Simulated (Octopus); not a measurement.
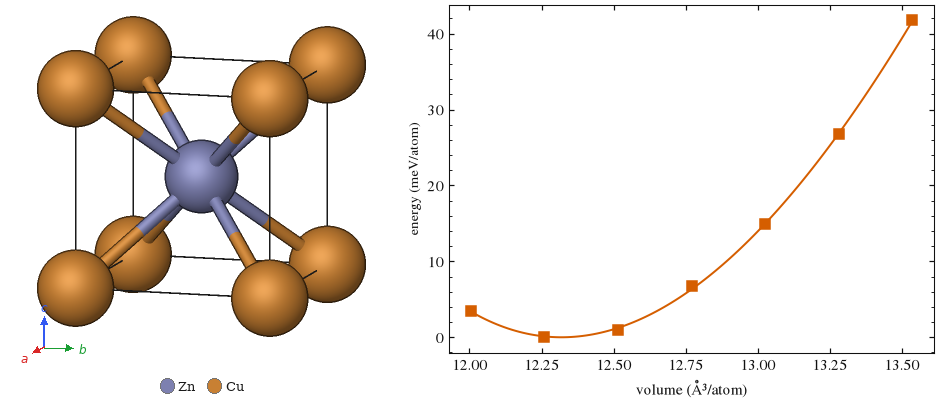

The picture above shows the energy against volume for ZnCu, space group Pm-3m (No. 221). The conventional cell is drawn beside the plot.

Starting cell:
```yaml
crystal:
  lattice:
    - [2.94500, 0.00000, 0.00000]
    - [0.00000, 2.94500, 0.00000]
    - [0.00000, 0.00000, 2.94500]
  atoms:
    - { symbol: Zn, position: [0.50000, 0.50000, 0.50000] }
    - { symbol: Cu, position: [0.00000, 0.00000, 0.00000] }
```

Calculation (Octopus 16.4): DFT on a real-space grid with pseudopotentials, no spin polarisation; energies at scaled volumes of the given cell, shape and fractions fixed, counted from the fit's minimum, third-order Birch-Murnaghan fit. Level: PBEsol.

k mesh 9×9×9; occupations Fermi–Dirac; smearing width 0.05 eV; potentials pseudodojo_pbesol; program settings grid points 27,27,27.

This calculation gives: equilibrium volume 12.32 Å³/atom and bulk modulus 130 GPa.

Now Cu is replaced by Ag on all its sites, which gives ZnAg in the same structure. How do these quantities change?

The equilibrium volume rises from 12.32 to 15.18 Å³/atom (+23 %) and the bulk modulus falls from 130 to 103 GPa (−21 %).

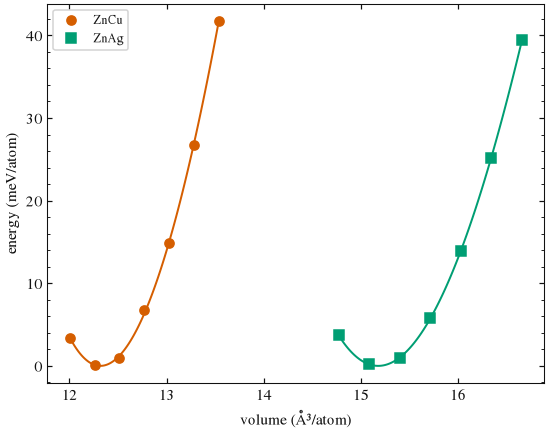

The two results together.

V0 and the bulk modulus come from third-order Birch–Murnaghan fits.

Cost: 16 timed runs behind this (PBEsol equation of state; inputs of 2 atoms) needed 3.5 to 34 min of wall time each (median 4.8 min), on one thread of Arm Neoverse V2. The hosts were shared with other jobs, which can slow a run.
